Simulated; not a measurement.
# CaSe: ε₂ with and without spin–orbit coupling

CaSe, cubic, space group Fm3̄m (No. 225); a = 5.912 Å. Both runs use PBE on 8 × 8 × 8 k-points, for independent particles; one adds spin–orbit coupling. The plot shows ε₂.

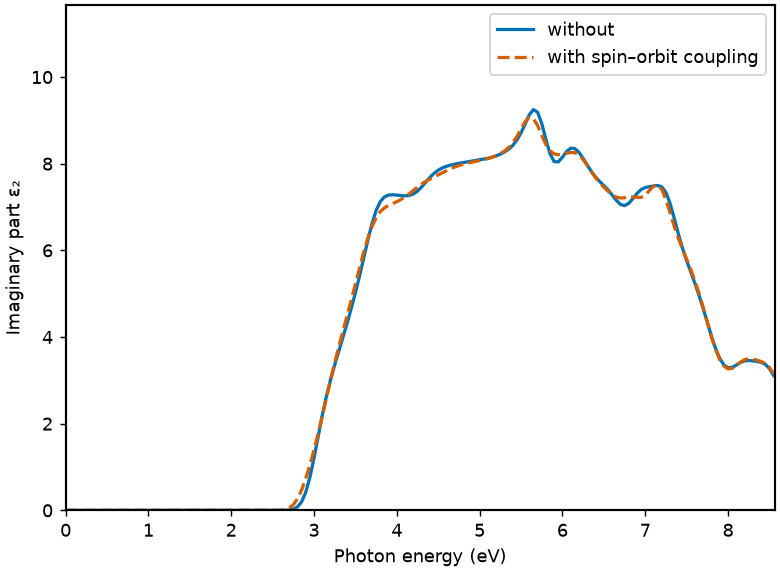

```
                     run  smallest vertical gap (eV)    ε∞
                 without                        2.96  6.14
with spin–orbit coupling                        2.85  6.15
```

The coupling changes the smallest vertical gap by −0.11 eV. In the range drawn the two curves lie at most 3 % of the tallest peak apart. Small bumps can be left over from the k-mesh. The attraction between electron and hole is left out; it would move strength to lower energies. Local fields are left out. The smallest gap of all, 2.09 eV on the mesh, is indirect; the weak absorption that sets in there needs phonons and is missing here. PBE as a rule gives too small a gap.

Values given without a source come from calculations.

Wall times of the underlying runs (SCF and optical response, CaSe, 2 atoms, k-mesh 7×7×7, cutoff 420 eV, dense mesh 8×8×8), all on 4 threads of AMD EPYC 9R45 (Zen 5), shared host:

| level | wall time |
| --- | --- |
| PBE | 2.4 s |
| PBE, spin-orbit | 14 s |
